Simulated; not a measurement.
# Band structure of WI₂O₂

A single layer of WI₂O₂ with a rectangular cell, 5.4 Å from its lowest to its highest nuclei, a = 3.748 Å and b = 3.905 Å in the plane. These bands were computed with PBEsol and spin–orbit coupling (a plane-wave cutoff of 420 eV and 8 × 8 × 1 k-points). Zero is the Fermi level.

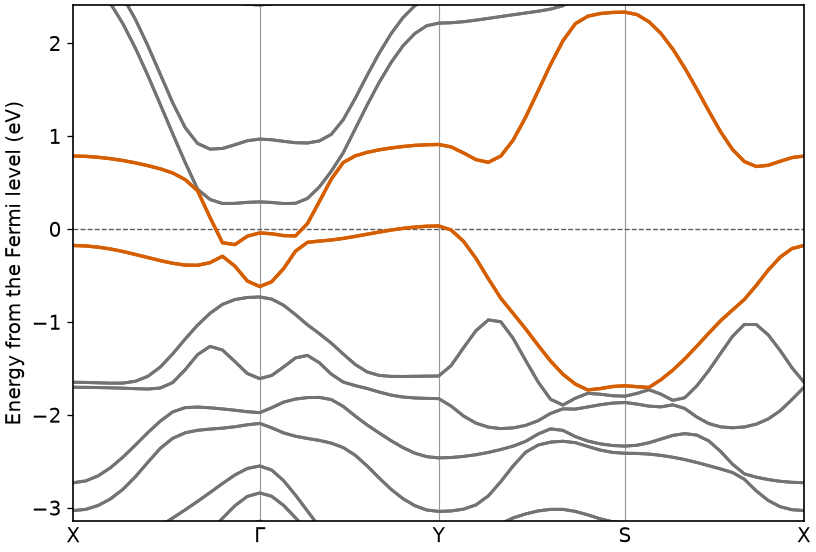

There is no gap: two bands pass through the Fermi level on the path, each holding both spins. The bands overlap by only 0.20 eV, and PBEsol tends to make gaps too small, so the real material may have a small gap. The lowest of them runs from −1.73 eV between S and Y (about 20 % of the way from S) to 0.04 eV at Y. Another, higher up, runs from −0.17 eV between Γ and X (about 13 % of the way from Γ) to 2.34 eV at S.

Measured cost: 77 s on 4 threads of AMD EPYC 9B45 (Zen 5), shared host (SCF and bands, PBEsol, spin-orbit, WI2O2, 5 atoms, k-mesh 8×8×1, cutoff 420 eV).
